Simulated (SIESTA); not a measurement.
**SnO: 7 runs along one coordinate**

System: SnO (4 atoms in the cell).
Method: Kohn-Sham DFT of a periodic cell, PBEsol, PseudoDojo 0.4 standard, converted to PSML, no spin polarisation (SIESTA 5.4.2).

The 7 runs differ only in the geometry, by an even scaling of the cell at fixed fractional positions. The structure derives from a Materials Project entry.

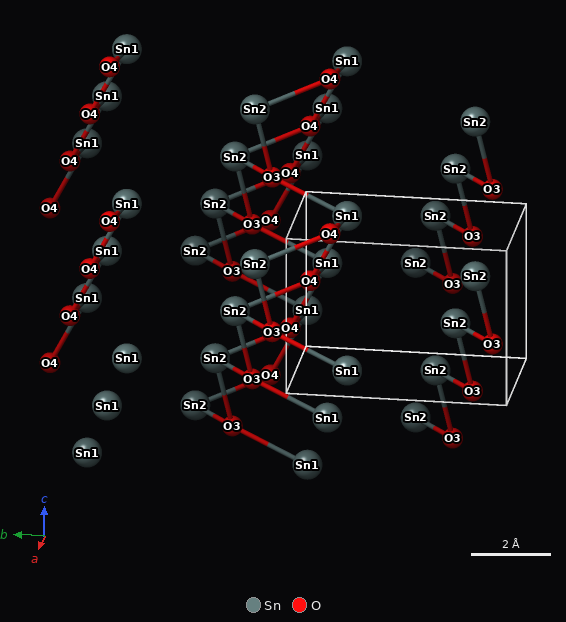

Figure 1. The structure of run 4 (ball-and-stick view of the cell of the calculation, repeated 3 × 2 × 2, seen at an oblique angle; atoms are numbered from 1 in the order of the input). An atom can appear more than once, as a periodic image.

**Input of run 4**
```
SystemName                      SnO
SystemLabel                     SnO
NumberOfSpecies                 2
NumberOfAtoms                   4
%block ChemicalSpeciesLabel
  1  50 Sn
  2   8 O
%endblock ChemicalSpeciesLabel

LatticeConstant                 1.0 Ang
%block LatticeVectors
     3.3550050000     0.0000000000     0.0000000000
     0.0000000000     5.6741040000     0.0000000000
     0.0000000000     0.0000000000     4.2219700000
%endblock LatticeVectors
AtomicCoordinatesFormat         Fractional
%block AtomicCoordinatesAndAtomicSpecies
     0.5000000000     0.7680910000     0.0131440000  1  Sn
     0.0000000000     0.2319090000     0.5131440000  1  Sn
     0.5000000000     0.1087500000     0.2368570000  2  O
     0.0000000000     0.8912500000     0.7368570000  2  O
%endblock AtomicCoordinatesAndAtomicSpecies

%block kgrid.MonkhorstPack
    8   0   0  0.0
    0   5   0  0.0
    0   0   6  0.0
%endblock kgrid.MonkhorstPack
XC.Functional                   GGA
XC.Authors                      PBEsol
PAO.BasisSize                   DZP
PAO.EnergyShift                 0.003 Ry
Mesh.Cutoff                     800 Ry
OccupationFunction              FD
ElectronicTemperature           0.05 eV
MaxSCFIterations                120
SCF.MustConverge                false
SCF.Mixer.Method                Pulay
SCF.Mixer.Weight                0.25
SCF.Mixer.History               8
SCF.DM.Tolerance                5.0e-05
SCF.H.Tolerance                 1.0e-03 eV
WriteForces                     true
Charge.Mulliken                 end
Charge.Hirshfeld                end
Charge.Voronoi                  end
SaveRho                         true
SaveElectrostaticPotential      true
%block PAO.Basis
  Sn 4
  n=5 0 2
    6.406 0.000
  n=5 1 2
    8.599 0.000
  n=4 2 2
    3.767 0.000
  n=5 2 1
    8.599
%endblock PAO.Basis
```

Command:
```bash
siesta < SnO.fdf > SnO.out 2>&1
```

Run 2 has the same physical settings and fractional positions; its lattice vectors (Å) are:
```
   3.309662    0.000000    0.000000
   0.000000    5.597418    0.000000
   0.000000    0.000000    4.164909
```

**Results, with one run withheld**

| run | volume per atom (Å³) | free energy per atom, from the lowest run given (meV) | pressure (GPa) | gap on the mesh (eV) |
| --- | --- | --- | --- | --- |
| 1 | 18.887 | 18.20 | 5.43 | 1.27 |
| 2 | 19.289 | ? | ? | ? |
| 3 | 19.691 | 1.45 | 1.43 | 1.33 |
| 4 | 20.093 | 0.00 | −0.23 | 1.36 |
| 5 | 20.495 | 2.53 | −1.75 | 1.39 |
| 6 | 20.897 | 8.69 | −3.12 | 1.42 |
| 7 | 21.299 | 18.06 | −4.31 | 1.44 |

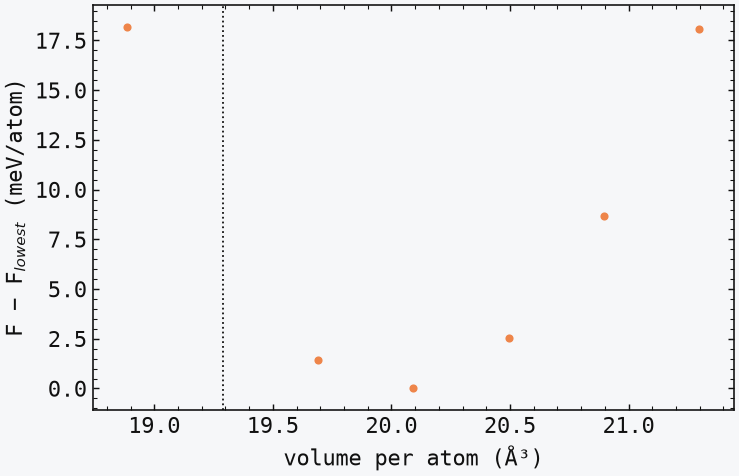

Figure 2. Free energy per atom of the runs given; the dotted line marks run 2.

Estimate the energy of run 2 from the others.

A cubic polynomial in V^(−2/3) (the Birch–Murnaghan form), fitted to the 6 runs given, misses them by at most 0.01 meV per atom. With x = V^(−2/3) − 0.13482 Å⁻², it reads F = 0.30276 − 934.54 x + 6.1561e+05 x² + 6.3185e+05 x³ (meV per atom). At run 2 it gives 7.35 meV per atom, and the run itself gives 7.32. The slope of the fit gives a pressure −dF/dV of 3.30 GPa there, and the run prints 3.30 GPa. The fit has its minimum at 20.032 Å³ per atom, where V d²F/dV² gives 80.6 GPa. Cell shape and fractional positions are held, so this is the stiffness under even scaling; the relaxed bulk modulus wasn't computed and can be far lower in a crystal of layers, chains or molecules like this one. The gap on the mesh goes, without turning, from 1.27 eV in run 1 to 1.44 eV in run 7; run 2 has 1.30 eV. These are gaps of this functional on this mesh, which can miss the band edges; they aren't the measured gap.

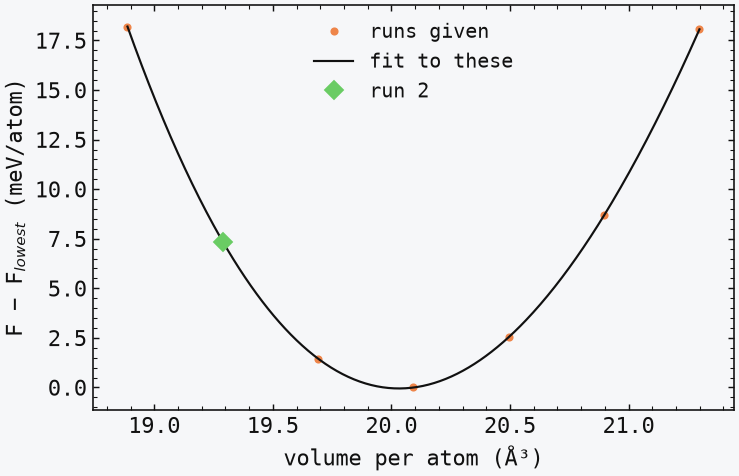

Figure 3. The fit and the withheld run.

**Some lines of the output (run 2)**
```
[...]
outcell: Cell volume (Ang**3)        :     77.1573
stepf: Fermi-Dirac step function
siesta: Etot    =     -5169.245075
siesta: FreeEng =     -5169.245075
        iscf     Eharris(eV)        E_KS(eV)     FreeEng(eV)     dDmax    Ef(eV) dHmax(eV)
siesta: E_KS(eV) =            -5175.5211
siesta: E_KS - E_eggbox =     -5175.5211
siesta: Etot    =     -5175.521070
siesta: FreeEng =     -5175.521070
siesta:         Fermi =      -4.572638
siesta: Cell volume =         77.157268 Ang**3
    Orbital volume contribution        =           3.484578 eV
```

Notes: Points of doubt noted for this run: mulliken charges of long orbitals. With a small basis of atomic orbitals these values can differ much from converged plane-wave results.

Run times: 7 timed runs behind this (PBEsol single point; inputs of 4 atoms) needed 67 to 73 s of wall time each (median 71 s), on one thread of Intel Xeon 6975P-C (Granite Rapids). The hosts were shared with other jobs, which can slow a run.
